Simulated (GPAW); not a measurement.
## How TiB2 absorbs and reflects light

Aim: the dielectric function of TiB2, and the optical constants that follow from it.

Program: GPAW 26.7.0. Level of theory: DFT, PBE, plane-wave PAW (GPAW data sets), scalar-relativistic, RPA, optical limit. Results are calculated unless marked as measured.

### Step 1. The starting structure

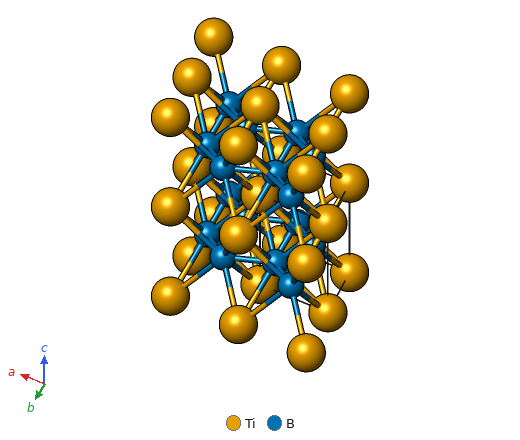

Start, viewed from a free direction; titanium orange, boron blue. 2×2×2 cells are drawn. Some periodic images of atoms are drawn too.

Coordinates:

```
Ti B
1.0
     3.02920    0.00000    0.00000
    -1.51460    2.62336    0.00000
     0.00000    0.00000    3.22840
Ti B
1 2
Direct
  0.00000 0.00000 0.00000
  0.66667 0.33333 0.50000
  0.33333 0.66667 0.50000
```

### Step 2. Ground state

First the ground state: is it a metal or has it a gap?

This step: DFT, PBE, plane-wave PAW (GPAW data sets), scalar-relativistic, ground state (GPAW 26.7.0).

Contents of gs.py:

```python
from ase import Atoms
from ase.dft.bandgap import bandgap
from gpaw import GPAW, PW, FermiDirac

atoms = Atoms(['Ti', 'B', 'B'],
              cell=[[3.029199999975, 0.000000000000, 0.000000000000],
                    [-1.514599999987, 2.623364153122, 0.000000000000],
                    [0.000000000000, 0.000000000000, 3.228400000000]],
              scaled_positions=[[0.000000000000, 0.000000000000, 0.000000000000],
                                [0.666666666667, 0.333333333333, 0.500000000000],
                                [0.333333333333, 0.666666666667, 0.500000000000]],
              pbc=[True, True, True])
atoms.calc = GPAW(mode=PW(400), xc='PBE', kpts={'size': (8, 8, 7), 'gamma': True},
                  occupations=FermiDirac(0.05), maxiter=150, txt='gs.txt')
print('energy (eV)', atoms.get_potential_energy())
print('Fermi level (eV)', atoms.calc.get_fermi_level())
print('valence electrons', atoms.calc.get_number_of_electrons())
print('gap (eV)', bandgap(atoms.calc, output=None)[0])
print('direct gap (eV)', bandgap(atoms.calc, direct=True, output=None)[0])
atoms.calc.write('gs.gpw')
```

Launch:

```sh
OMP_NUM_THREADS=1 python gs.py
```

Numbers of over 12 decimals in the logs are rounded to 6 here.

Log:

```text
__  _  _
 | _ |_)|_||  |
 |__||  | ||/\| - 26.7.0

Versions:
  Python: 3.12.14
  ASE:    3.29.0
  Numpy:  2.5.5
  Scipy:  1.18.1
  Libxc:  7.0.0

Input parameters:
  mode=PW(ecut=400.0),
  kpts=MonkhorstPack(size=(8, 8, 7), gamma=True),
  maxiter=150,
  occupations=Occupations(name='fermi-dirac', width=0.05, fixmagmom=False),
  xc=XC(name='PBE')

Diagonalizing LCAO Hamiltonian
Converting LCAO to pw mode

         B  B

       Ti

Atoms  # Å, Bohr magnetons
|   | symbol |         x |        y |        z |    initial magnetic moments |
| 0 |     Ti |  0.000000 | 0.000000 | 0.000000 | ( 0.0000,  0.0000,  0.0000) |
| 1 |      B |  1.514600 | 0.874455 | 1.614200 | ( 0.0000,  0.0000,  0.0000) |
| 2 |      B | -0.000000 | 1.748909 | 1.614200 | ( 0.0000,  0.0000,  0.0000) |

Unit cell  # Å
| periodic |         x |        y |        z |  lengths |     angles |
|      yes |  3.029200 | 0.000000 | 0.000000 | 3.029200 |  90.000000 |
|      yes | -1.514600 | 2.623364 | 0.000000 | 3.029200 |  90.000000 |
|      yes |  0.000000 | 0.000000 | 3.228400 | 3.228400 | 120.000000 |

Number of symmetries: 24
Symmetry operations  # r_c * U_cc + t_c -> r_c
|    | kind |            matrix            |
|  0 |  σ   |  1, 1, 0,  0,-1, 0,  0, 0, 1 |
|  1 |  C2  |  1, 1, 0,  0,-1, 0,  0, 0,-1 |
|  2 |  C6  |  1, 1, 0, -1, 0, 0,  0, 0, 1 |
|  3 |  S6  |  1, 1, 0, -1, 0, 0,  0, 0,-1 |
|  4 |  E   |  1, 0, 0,  0, 1, 0,  0, 0, 1 |
|  5 |  σ   |  1, 0, 0,  0, 1, 0,  0, 0,-1 |
|  6 |  σ   |  1, 0, 0, -1,-1, 0,  0, 0, 1 |
|  7 |  C2  |  1, 0, 0, -1,-1, 0,  0, 0,-1 |
|  8 |  σ   |  0, 1, 0,  1, 0, 0,  0, 0, 1 |
|  9 |  C2  |  0, 1, 0,  1, 0, 0,  0, 0,-1 |
| 10 |  C3  |  0, 1, 0, -1,-1, 0,  0, 0, 1 |
| 11 |  S3  |  0, 1, 0, -1,-1, 0,  0, 0,-1 |
| 12 |  C6  |  0,-1, 0,  1, 1, 0,  0, 0, 1 |
| 13 |  S6  |  0,-1, 0,  1, 1, 0,  0, 0,-1 |
| 14 |  σ   |  0,-1, 0, -1, 0, 0,  0, 0, 1 |
| 15 |  C2  |  0,-1, 0, -1, 0, 0,  0, 0,-1 |
| 16 |  σ   | -1, 0, 0,  1, 1, 0,  0, 0, 1 |
| 17 |  C2  | -1, 0, 0,  1, 1, 0,  0, 0,-1 |
| 18 |  C2  | -1, 0, 0,  0,-1, 0,  0, 0, 1 |
| 19 |  i   | -1, 0, 0,  0,-1, 0,  0, 0,-1 |
| 20 |  C3  | -1,-1, 0,  1, 0, 0,  0, 0, 1 |
| 21 |  S3  | -1,-1, 0,  1, 0, 0,  0, 0,-1 |
| 22 |  σ   | -1,-1, 0,  0, 1, 0,  0, 0, 1 |
| 23 |  C2  | -1,-1, 0,  0, 1, 0,  0, 0,-1 |

BZ-sampling:
  Number of BZ points: 448
  Number of IBZ points: 40

  Monkhorst-Pack size: [8, 8, 7]
  Monkhorst-Pack shift: [0.0625, 0.0625, 0.0]

K-points  # in reciprocal-cell coordinates
|     |                                coordinates |     weight |
|   0 | (  0.00000000,   0.00000000,   0.00000000) | 0.00223214 |
|   1 | (  0.00000000,   0.00000000,   0.14285714) | 0.00446429 |
|   2 | (  0.00000000,   0.00000000,   0.28571429) | 0.00446429 |
|   3 | (  0.00000000,   0.00000000,   0.42857143) | 0.00446429 |
|   4 | (  0.12500000,   0.00000000,   0.00000000) | 0.01339286 |
|   5 | (  0.12500000,   0.00000000,   0.14285714) | 0.02678571 |
|   6 | (  0.12500000,   0.00000000,   0.28571429) | 0.02678571 |
|   7 | (  0.12500000,   0.00000000,   0.42857143) | 0.02678571 |
|   8 | (  0.25000000,  -0.12500000,   0.00000000) | 0.01339286 |
|   9 | (  0.25000000,  -0.12500000,   0.14285714) | 0.02678571 |
| ... |                                            |            |
|  39 | (  0.50000000,   0.50000000,   0.42857143) | 0.01339286 |

Plane wave coefficients: 475
Cutoff: 400.0 eV

Spin-components: 1 (collinear spins)
Bands:           15
Projectors:      16
Spin-degeneracy: 2
Datatype:        complex128

Parallelization:
  kpt:    1
  domain: 1
  band:   1

Density:
  Valence electrons: 18.0
  Components: 1
  Grid points: [14 14 15]
  Charge: 0.0  # |e|

Potential:
  Grid points: [14 14 15]

species:
  Ti:
    name:    Titanium
    id:
    Z:       22.0
    valence: 12
    core:    10
    charge:  0.0  # [|e|]
    compensation charges:
      type: gauss
      rc: 0.38  # [Å]
      lmax: 2
    cutoffs:
      filter: 2.23  # [Å]
      core: 1.02  # [Å]
    projectors
    | kind |    occ | energy [eV] | rcut [Å] |
    |   3s |  2.000 |     -62.623 |    1.270 |
    |   4s |  2.000 |      -4.466 |    1.270 |
    |   3p |  6.000 |     -38.862 |    1.058 |
    |   4p |  0.000 |      -1.466 |    1.058 |
    |   3d |  2.000 |      -4.258 |    1.058 |
    |    d |        |      22.953 |    1.058 |

    Using partial waves for Ti as LCAO basis

  B:
    name:    Boron
    id:
    Z:       5.0
    valence: 3
    core:    2
    charge:  0.0  # [|e|]
    compensation charges:
      type: gauss
      rc: 0.20  # [Å]
      lmax: 2
    cutoffs:
      filter: 1.14  # [Å]
      core: 1.38  # [Å]
    projectors
    | kind |    occ | energy [eV] | rcut [Å] |
    |   2s |  2.000 |      -9.443 |    0.635 |
    |   2p |  1.000 |      -3.606 |    0.635 |
    |    s |        |      17.768 |    0.635 |
    |    p |        |      23.605 |    0.635 |
    |    d |        |       0.000 |    0.635 |

    Using partial waves for B as LCAO basis

Reference energy: -24562.993416  # eV

eigensolver:
  PPCG
  Converge bands: occupied
  niter=2

density mixing:
  MSR1-Mixer
  Pratt-step length: 0.05
  Maximum mixing coefficient: 0.75
  Old densities: 10
  SVD Regularization: 0.005
  Good broyden scale: 1.0
  Trust region scale: 1.0
  Backstep threshold: 4.0
  History deletion threshold: 6.0
  Fourier metric: weight=20.0, sigma=0.015

occupation numbers:
  Fermi-Dirac:
    width: 0.0500  # eV

poisson solver:
  ecut: 3200.0  # eV

xc functional:
  name: PBE with 2 nearest neighbor stencil

convergence criteria:
- Maximum [total energy] change in last 3 cyles: 0.0005 eV / valence electron
- Maximum integral of absolute [dens]ity change: 0.0001 electrons / valence electron
- Maximum integral of absolute [eigenst]ate change: 4e-08 eV^2 / valence electron
maximum number of iterations: 150

SCF iterations
|iter     |      energy | eigst |  dens |
|iter:   1||  -24.915621 | +0.17 |       |
|iter:   2||  -24.358422 | -1.91 | -0.93 |
|iter:   3||  -23.152426 | -0.58 | -1.00 |
|iter:   4||  -23.133342 | -2.09 | -1.70 |
|iter:   5||  -23.140473 | -3.13 | -1.99 |
|iter:   6||  -23.140424c| -3.72 | -2.56 |
|iter:   7||  -23.140422c| -5.05 | -3.18 |
|iter:   8||  -23.140422c| -6.95 | -4.13c|
|iter:   9||  -23.140422c| -8.05c| -4.68c|

Converged in 9 steps
SCF loop duration: 2.755 s (0.306 s/step)
Energy contributions relative to reference atoms: (reference = -24562.993416)

Energy contributions:
  Kinetic:          19.913516
  Coulomb:         -18.103325
  Zero:              0.112981
  External:          0.000000
  Xc:              -25.063304
  Entropy:          -0.000579
  Spinorbit:         0.000000
  ----------------------------
  Free energy:     -23.140712
  Extrapolated:    -23.140422

dipole moment: (-4.823833, -8.355123, -10.282095)  # |e|*Ang

Fermi level: 11.540
Eigenvalues  # (at kpt = [0.000, 0.000, 0.000])
| band index |      eig [eV] | occ [0-2] |
|          0 |       -45.458 |     2.000 |
|          1 |       -21.826 |     2.000 |
|          2 |       -21.506 |     2.000 |
|          3 |       -21.506 |     2.000 |
|          4 |        -2.035 |     2.000 |
|          5 |         8.875 |     2.000 |
|          6 |         8.875 |     2.000 |
|          7 |         9.138 |     2.000 |
|          8 |         9.369 |     2.000 |
|          9 |        13.389 |     0.000 |
|         10 |        13.389 |     0.000 |
|         11 |        15.156 |     0.000 |
|         12 |        15.156 |     0.000 |
|         13 |        17.240 |     0.000 |
|         14 |        17.240 |     0.000 |

No gap
No difference between direct/indirect transitions

--- standard output ---
energy (eV) -23.140422
Fermi level (eV) 11.539985
valence electrons 18.0
gap (eV) 0.0
direct gap (eV) 0.0
```

Elapsed: 4.1 s, on 1 thread of Intel Xeon 6975P-C (Granite Rapids), shared host; peak memory 0.13 GiB.

Numbers from this step:

- energy: -23.14 eV
- Fermi energy: 11.54 eV
- electrons: 18

There are states at the Fermi level within the smearing, so the occupations stay smeared and the carriers get a Drude term.

### Step 3. Dielectric function, RPA

Local fields let the induced charge screen the field inside the cell, which as a rule lowers ε, most along directions where the density is uneven.

This step: DFT, PBE, plane-wave PAW (GPAW data sets), scalar-relativistic, RPA, optical limit (GPAW 26.7.0).

Contents of df.py:

```python
from gpaw.response.df import DielectricFunction

df = DielectricFunction('full.gpw', frequencies={'type': 'nonlinear', 'domega0': 0.03, 'omega2': 8},
                        ecut=80,
                        eta=0.1,
                        nbands=25,
                        rate=0.1,
                        txt='df.txt')
for direction in ['x', 'z']:
    df.get_dielectric_function(xc='RPA', direction=direction, filename=f'df_{direction}.csv')
```

Launch:

```sh
OMP_NUM_THREADS=1 python df.py
```

Log:

```text
Using integrator: PointIntegrator
NonLinearFrequencyDescriptor(from 0.000 to 87.150 eV, 528 points)
Nonperiodic BCs:  [False False False]
Using integrator: PointIntegrator
NonLinearFrequencyDescriptor(from 0.000 to 87.150 eV, 528 points)
Nonperiodic BCs:  [False False False]
Using integrator: PointIntegrator

Calculating chi0 body with:
    Ground state adapter containing:
    Number of spins: 1
    Number of kpoints: 5832
    Number of irreducible kpoints: 370
    Number of completely occupied states: 6
    Number of partially occupied states: 12

    Linear response parametrization:
    q_c: [0.0, 0.0, 0.0]
    Number of frequency points: 528
    Planewave cutoff: 80.0
    Number of bands: 25
    Number of planewaves: 53
    Broadening (eta): 0.1

Integrating chi0 body.

Symmetries of q_c:
    Direct symmetries (Uq -> q): 24
    Indirect symmetries (TUq -> q): 0
In total 24 allowed symmetries.

370 groups of equivalent kpoints. 93.655693% reduction.

Integral kind: spectral function

Calculating chi0 optical extensions with:
    Ground state adapter containing:
    Number of spins: 1
    Number of kpoints: 5832
    Number of irreducible kpoints: 370
    Number of completely occupied states: 6
    Number of partially occupied states: 12

    Linear response parametrization:
    Number of frequency points: 528
    Planewave cutoff: 80.0
    Number of bands: 25
    Number of planewaves: 53
    Broadening (eta): 0.1
Integrating chi0 head and wings.

Symmetries of q_c:
    Direct symmetries (Uq -> q): 24
    Indirect symmetries (TUq -> q): 0
In total 24 allowed symmetries.

370 groups of equivalent kpoints. 93.655693% reduction.

Integral kind: spectral function wings

Calculating drude chi0 with:
    Number of frequency points:528
    Plasma frequency decay rate: 0.1 eV

    Ground state adapter containing:
    Number of spins: 1
    Number of kpoints: 5832
    Number of irreducible kpoints: 370
    Number of completely occupied states: 6
    Number of partially occupied states: 12

Symmetries of q_c:
    Direct symmetries (Uq -> q): 24
    Indirect symmetries (TUq -> q): 0
In total 24 allowed symmetries.

370 groups of equivalent kpoints. 93.655693% reduction.

Integral kind: intraband
Plasma frequency:
[[3.28-0.j 0.  +0.j 0.  +0.j]
 [0.  +0.j 3.28-0.j 0.  +0.j]
 [0.  +0.j 0.  +0.j 2.82+0.j]]
```

Wall time 12 s (1 thread); peak memory 0.31 GiB.

Sum at mesh points, not converged in k. Table of Im ε by photon energy; read off at these points:

```csv
photon energy (eV),E ∥ x,E ∥ z
0.9,45.9,36.7
1.6,26.8,28.8
2.0,19.5,25.1
4.0,9.13,11.3
6.0,7.18,7.34
8.0,7.79,9.79
10.0,5.47,2.79
12.0,4.68,2.87
14.0,2.18,1.29
16.0,1.29,0.990
18.0,0.678,0.683
```

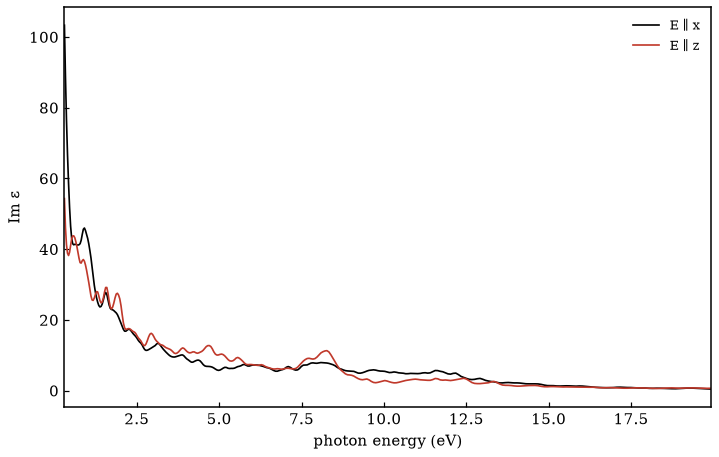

Im ε against photon energy.

Values under 1 per cm are given as 1; sum at mesh points, not converged in k. Absorption coefficient against photon energy:

| photon energy (eV) | E ∥ x (1/cm) | E ∥ z (1/cm) |
| --- | --- | --- |
| 1.01 | 4.5e5 | 3.5e5 |
| 1.99 | 6.5e5 | 7.2e5 |
| 3.02 | 7.0e5 | 8.1e5 |
| 3.98 | 8.8e5 | 9.0e5 |
| 4.98 | 7.6e5 | 1.1e6 |
| 6.02 | 1.0e6 | 1.2e6 |
| 6.99 | 1.0e6 | 1.2e6 |
| 8.03 | 1.5e6 | 1.8e6 |
| 9.02 | 1.6e6 | 2.1e6 |
| 10.03 | 1.8e6 | 1.6e6 |
| 11.03 | 1.9e6 | 1.7e6 |
| 12.02 | 2.3e6 | 1.8e6 |
| 13.00 | 2.5e6 | 1.8e6 |
| 14.04 | 2.2e6 | 1.8e6 |
| 14.96 | 2.2e6 | 1.7e6 |
| 16.03 | 2.1e6 | 1.6e6 |
| 16.96 | 1.8e6 | 1.5e6 |
| 18.05 | 1.8e6 | 1.3e6 |
| 18.97 | 1.5e6 | 1.2e6 |

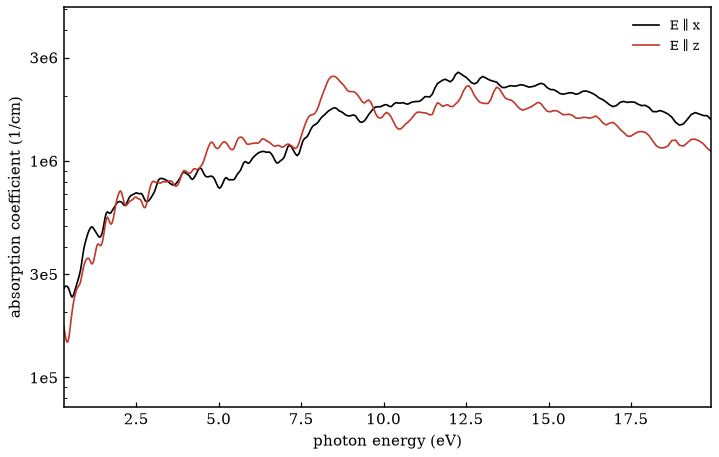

Absorption coefficient against photon energy.

The reflectivity at normal incidence has structure finer than the step of the table below, so its rows give means over 1 eV, whole bins alone (the curve runs from 0.305 to 19.9 eV). Peaks (eV: height): E ∥ x 6.2: 33.4, 8.5: 40.4, 12.5: 50.7, 13.4: 52.0, 14.9: 54.2, 16.4: 54.5, 18.0: 50.7; E ∥ z 3.0: 47.8, 4.8: 46.4, 8.8: 61.0, 12.7: 50.9, 13.6: 53.3, 14.8: 47.3.

Sum at mesh points, not converged in k. The reflectivity at normal incidence by photon energy; means over each step:

```csv
photon energy (eV),E ∥ x (%),E ∥ z (%)
1,60.6,57.0
2,53.3,52.9
3,45.0,45.0
4,39.8,40.6
5,31.5,43.0
6,32.2,39.4
7,29.3,32.3
8,35.8,43.9
9,35.7,58.7
10,35.3,45.8
11,35.0,32.8
12,44.5,36.3
13,49.6,44.3
14,48.3,46.7
15,51.2,43.1
16,50.4,38.3
17,48.1,35.3
18,48.1,27.4
19,41.2,19.9
```

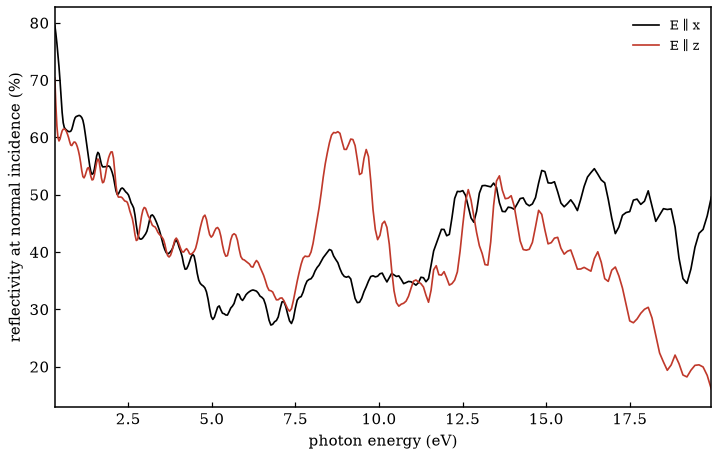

Reflectivity at normal incidence, plotted against photon energy.

The loss function −Im 1/ε at q → 0 has structure finer than the step of the table below, so its rows give means over 1 eV, whole bins alone (the curve runs from 0.305 to 19.9 eV). Peaks (eV: height): E ∥ x 19.1: 1.11; E ∥ z 18.3: 1.52.

Sum at mesh points, not converged in k. The loss function −Im 1/ε at q → 0 by energy loss; means over each step:

```csv
energy loss (eV),E ∥ x,E ∥ z
1,0.0276,0.0264
2,0.0509,0.0455
3,0.0817,0.0710
4,0.111,0.0871
5,0.148,0.0971
6,0.135,0.131
7,0.152,0.154
8,0.127,0.0980
9,0.176,0.114
10,0.181,0.250
11,0.197,0.305
12,0.165,0.274
13,0.196,0.278
14,0.253,0.360
15,0.287,0.480
16,0.354,0.661
17,0.498,0.937
18,0.618,1.28
19,0.938,1.36
```

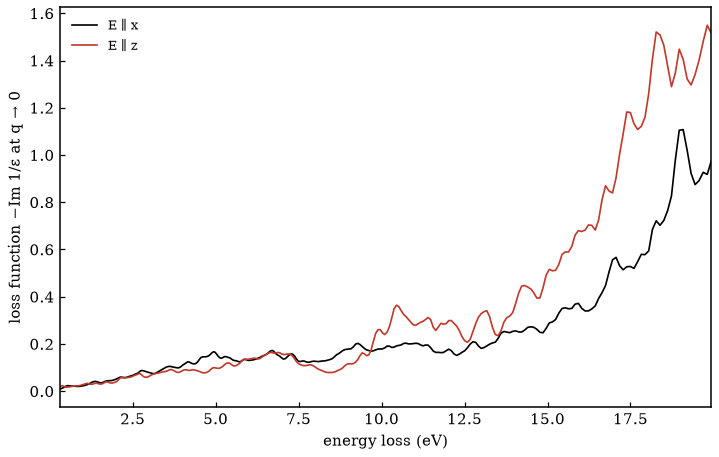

Loss function −Im 1/ε at q → 0, plotted against energy loss.

Sum at mesh points, not converged in k. Table of Im ε, E ∥ x by photon energy; read off at these points:

| photon energy (eV) | without local fields | with local fields |
| --- | --- | --- |
| 1.0 | 43.6 | 43.4 |
| 1.6 | 27.1 | 26.8 |
| 2.0 | 19.7 | 19.5 |
| 3.0 | 12.6 | 12.4 |
| 4.0 | 9.33 | 9.13 |
| 5.0 | 5.98 | 5.76 |
| 6.0 | 7.55 | 7.18 |
| 7.0 | 6.58 | 6.31 |
| 8.0 | 8.02 | 7.79 |
| 9.0 | 5.65 | 5.52 |
| 10.0 | 5.72 | 5.47 |
| 11.0 | 5.13 | 4.81 |
| 12.0 | 4.75 | 4.68 |
| 13.0 | 3.11 | 3.21 |
| 14.0 | 2.11 | 2.18 |
| 15.0 | 1.31 | 1.42 |
| 16.0 | 1.17 | 1.29 |
| 17.0 | 0.824 | 0.895 |
| 18.0 | 0.595 | 0.678 |
| 19.0 | 0.529 | 0.593 |

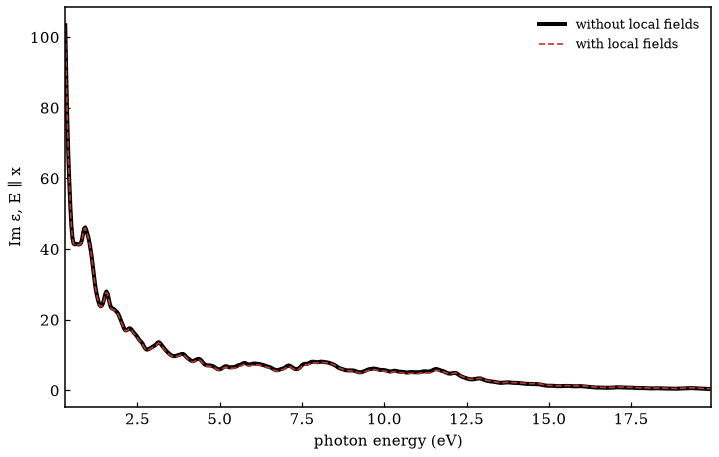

Im ε, E ∥ x, plotted against photon energy.

At chosen wavelengths:

```csv
wavelength (nm),n x,k x,R (%) x,1/α x,n z,k z,R (%) z,1/α z
1064,3.97,4.188,62.4,20 nm,4.50,2.839,53.0,30 nm
800,4.01,3.442,56.6,18 nm,4.57,3.162,55.5,20 nm
532,2.89,2.919,51.1,15 nm,3.10,2.772,49.4,15 nm
450,2.43,2.375,44.2,15 nm,2.96,2.180,42.1,16 nm
405,2.73,2.342,43.7,14 nm,2.81,2.580,46.9,12 nm
365,2.27,2.373,44.4,12 nm,2.61,2.323,43.3,13 nm
308,2.09,2.135,40.8,11 nm,2.53,2.186,41.3,11 nm
```

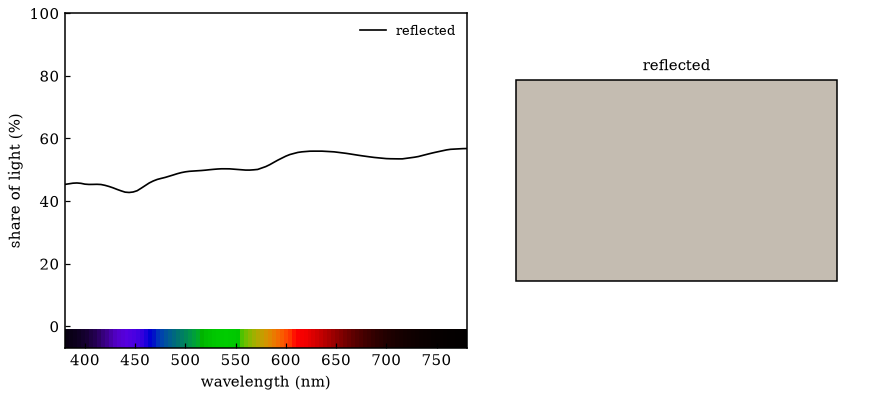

Light reflected across the visible range, with the colour that it makes of daylight (sRGB).

In reflection the computed colour is faintly yellow: x = 0.328, y = 0.343, luminous reflectivity 51 %.

### Step 4. Summary of results

**Reading.** At this level (PBE, RPA) TiB2 is a metal. The mesh is too coarse to trust the carriers' weight, the reflectivity or the colour to better than tens of per cent. In reflection the computed colour is faintly yellow: x = 0.328, y = 0.343, luminous reflectivity 51 %. The carriers' damping of 0.1 eV is typed, not computed; it shapes the response at the lowest energies. In this version of GPAW the matrix elements of the optical limit are incomplete, which can lower ε − 1 by up to a tenth where first-row anions or d states rule, and shift it by more in d metals. GPAW's carrier term has the form −ωp²/(ω + i·rate)², which damps like twice the rate and fails at low energy, so the curves leave the lowest energies out. The sum runs over mesh points 0.13 Å⁻¹ apart with no interpolation, so peaks are partly noise of the mesh, and the Drude plasma energy, a sum over the Fermi surface, isn't converged.

[Machine, clock and banner lines and Python warnings are left out of the logs.]

[Logs are printed without paths, hosts, clocks, repeated set-up lines and the standing remarks that a program may print on its own settings, such as how far it seeks lower states.]

[Hosts, paths, dates, database ids (printed as entryN), source tags and the programs' standing remarks are cut or masked in the printed files.]
